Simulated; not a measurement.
# Magnetic order in a calculation of CrBiO₃

CrBiO₃ in the monoclinic space group C2/c. Collinear spins, PBEsol+U. Red arrows stand for moments up, blue ones for moments down; the arrows' direction in space is only a way to draw them. Other atoms are drawn small. Thin lines mark a cell that repeats in the calculation.

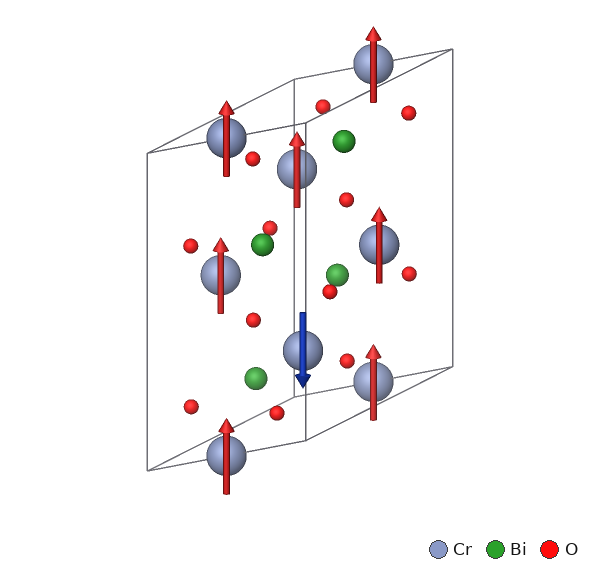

The Cr atoms carry 2.42 μB each, as the program attributes them to the atoms. The moments don't cancel: 6.00 μB remain in this cell. Whether this order is the lowest in energy takes runs of other orders to tell.

Run time: 42 s on 16 threads of Arm Neoverse V1, shared host (SCF, PBEsol+U, spin-polarised, CrBiO3, 20 atoms, k-mesh 6×6×4, cutoff 420 eV).
